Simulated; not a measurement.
# Single-point calculation of C₂H₉ClO₅W (charge −1)

C₂H₉ClO₅W, charge −1, multiplicity 2, computed with UKS B3LYP5/def2-mTZVP.

The geometry comes from this level: PBE0-D4/def2-TZVP. Figures and captions count atoms from 1; the log counts them from 0 in places.

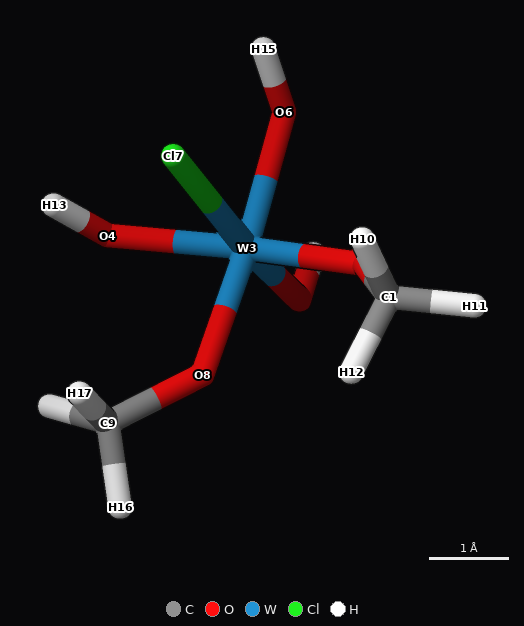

*The structure as given in the input (stick view, seen at a tilt; atoms are numbered from 1 in the order of the input). Sticks mark near contacts.*

Bond lengths as drawn: Cl–W 2.44 Å, C–H 1.09 to 1.10 Å, C–O 1.39 Å, H–O 0.96 Å and O–W 1.85 to 1.90 Å.

### Input
```yaml
crystal:
  periodic: [false, false, false]
  atoms:
    - {symbol: C, position_ang: [2.545275, -0.050824, -0.198950]}
    - {symbol: O, position_ang: [1.436931, 0.697973, -0.587053]}
    - {symbol: W, position_ang: [-0.389212, 0.746486, -0.273825]}
    - {symbol: O, position_ang: [-2.144881, 0.496177, 0.419530]}
    - {symbol: O, position_ang: [-0.990980, 1.077731, -2.015517]}
    - {symbol: O, position_ang: [-0.442357, 2.627696, 0.015016]}
    - {symbol: Cl, position_ang: [0.219848, 0.636056, 2.088636]}
    - {symbol: O, position_ang: [-0.293843, -1.125955, -0.353055]}
    - {symbol: C, position_ang: [-0.980683, -2.206428, 0.195961]}
    - {symbol: H, position_ang: [2.780029, 0.160792, 0.848356]}
    - {symbol: H, position_ang: [3.394230, 0.220069, -0.830035]}
    - {symbol: H, position_ang: [2.324402, -1.117861, -0.308217]}
    - {symbol: H, position_ang: [-2.289990, 0.356279, 1.357632]}
    - {symbol: H, position_ang: [-1.364372, 1.929048, -2.262833]}
    - {symbol: H, position_ang: [-0.342068, 3.035685, 0.876528]}
    - {symbol: H, position_ang: [-0.813630, -3.088662, -0.426612]}
    - {symbol: H, position_ang: [-0.596570, -2.403869, 1.202561]}
    - {symbol: H, position_ang: [-2.052147, -1.990393, 0.251847]}
basis:
  gaussian: {orbitals: def2-mTZVP}
total_charge: -1
magnetization: {spin_polarized: true, initial_magnetization: 1}
hamiltonian: {xc: {name: B3LYP5}}
accuracy: high
output: {forces: true}
```

Command:
```bash
dft run in.yaml --threads 4 --pin off --events-out ev --progress --plain --max-ram 46080MiB --backend cpu
```

### What the program printed
```
Functional definition: B3LYP5
  name "B3LYP5"
  cite "Stephens, Devlin, Chabalowski & Frisch, J. Phys. Chem. 98, 11623 (1994) doi:10.1021/j100096a001"
  cite "Becke, Phys. Rev. A 38, 3098 (1988) doi:10.1103/PhysRevA.38.3098"
  cite "Lee, Yang & Parr, Phys. Rev. B 37, 785 (1988) doi:10.1103/PhysRevB.37.785"
  cite "Vosko, Wilk & Nusair, Can. J. Phys. 58, 1200 (1980) doi:10.1139/p80-159"
  parameter a0 = 0.2
  parameter ax = 0.72
  parameter ac = 0.81
  exchange = (1 - a0 - ax)*slater_x + ax*b88_x + a0*exact_x
  correlation = (1 - ac)*vwn5_c + ac*lyp_c
4904 factors; integrals over basis functions are off by at most 5.6e-8 eV
mean field evaluation 1: about -26786.5629 eV, gradient 7.6e1 eV
mean field evaluation 2: about -26698.7554 eV, gradient 1.8e2 eV
mean field evaluation 4: about -26805.8977 eV, gradient 1.2e1 eV
mean field evaluation 8: about -26806.7883 eV, gradient 1.3e0 eV
mean field evaluation 16: about -26806.7979 eV, gradient 2.2e-2 eV
mean field evaluation 32: about -26806.7980 eV, gradient 2.6e-4 eV
mean field evaluation 64: about -26806.7980 eV, gradient 8.0e-8 eV
mean field -26806.79798704 eV, -985.1316557233 hartree, gradient 8.0e-8 eV, S^2 0.752353; 4 other end points of the search recorded, 0 dependent functions left out
the calculation of the forces begins
reference -26806.79804596 eV, -985.1316578887 hartree; 47, 46 occupied and 196, 197 virtual orbitals, 4904 factors
Total energy: -26806.79804596 eV, -985.1316578887 hartree
Atom 0 at     2.545275    -0.050824    -0.198950 Å, force    -0.308670     0.120630     0.012321 eV/Å
Atom 1 at     1.436931     0.697973    -0.587053 Å, force     2.253886     0.284244    -0.456435 eV/Å
Atom 2 at    -0.389212     0.746486    -0.273825 Å, force    -0.098920     1.664138     1.454107 eV/Å
Atom 3 at    -2.144881     0.496177     0.419530 Å, force    -1.927506    -0.202223     0.367375 eV/Å
Atom 4 at    -0.990980     1.077731    -2.015517 Å, force    -0.697565    -0.557620    -2.507463 eV/Å
Atom 5 at    -0.442357     2.627696     0.015016 Å, force    -0.233612     2.793916    -0.825860 eV/Å
Atom 6 at     0.219848     0.636056     2.088636 Å, force     0.485113    -0.256270     1.827647 eV/Å
Atom 7 at    -0.293843    -1.125955    -0.353055 Å, force    -0.177974    -4.072607    -0.949641 eV/Å
Atom 8 at    -0.980683    -2.206428     0.195961 Å, force     0.536266     0.591322    -0.068617 eV/Å
Atom 9 at     2.780029     0.160792     0.848356 Å, force     0.100539    -0.077022     0.042875 eV/Å
Atom 10 at     3.394230     0.220069    -0.830035 Å, force     0.181706    -0.038228    -0.042817 eV/Å
Atom 11 at     2.324402    -1.117861    -0.308217 Å, force     0.065674    -0.085715     0.027754 eV/Å
Atom 12 at    -2.289990     0.356279     1.357632 Å, force     0.134558     0.008229     0.172804 eV/Å
Atom 13 at    -1.364372     1.929048    -2.262833 Å, force    -0.016901     0.586488     0.236569 eV/Å
Atom 14 at    -0.342068     3.035685     0.876528 Å, force     0.064707    -0.197080     0.462883 eV/Å
Atom 15 at    -0.813630    -3.088662    -0.426612 Å, force    -0.084634    -0.273658    -0.025793 eV/Å
Atom 16 at    -0.596570    -2.403869     1.202561 Å, force    -0.147451    -0.214685     0.216259 eV/Å
Atom 17 at    -2.052147    -1.990393     0.251847 Å, force    -0.129217    -0.073862     0.056033 eV/Å
Dipole moment:     0.049717    -0.120048    -0.109935 e Å
```

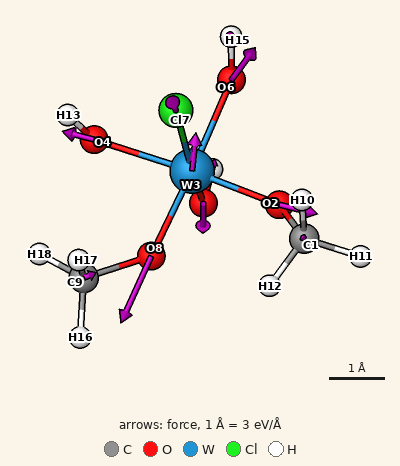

*Forces on the atoms as pink arrows (ball-and-stick view, seen at a tilt; atoms are numbered from 1 in the order of the input); the smallest are left out.*

The largest act on O8 (4.19 eV/Å); O6 (2.92 eV/Å); O5 (2.66 eV/Å); O2 (2.32 eV/Å), among others. The geometry is not a stationary point of this energy.

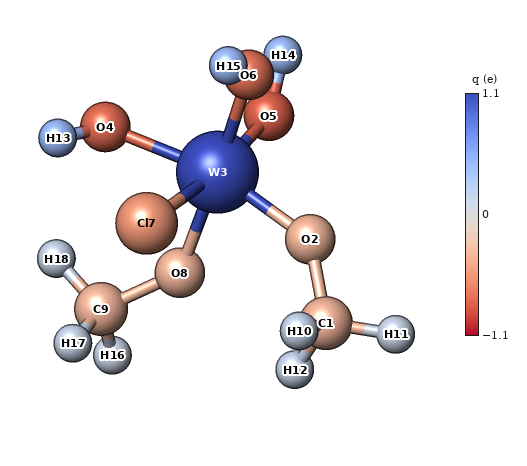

*Mulliken charges, as the colour of each atom (ball-and-stick view, seen at a tilt; atoms are numbered from 1 in the order of the input; Mulliken charges depend strongly on the basis).*

By element: C −0.36 to −0.35, O −0.80 to −0.34, W +1.09, Cl −0.54 and H +0.12 to +0.45 e.

### Key numbers

| quantity | value |
| --- | --- |
| outcome | converged |
| total energy | −26806.7980 eV |
| ⟨S²⟩ | 0.752 |
| SCF solution under orbital rotations | stable |
| largest force (length of the vector) | 4.186 eV/Å |
| hardware | 4 CPU threads, shared host |
| wall time | 75 s (CPU time 4.7 min) |
| peak memory | 2.9 GiB |

Hardware: 4 threads of AMD EPYC 7R13. The machine was shared, and the program was a development build.
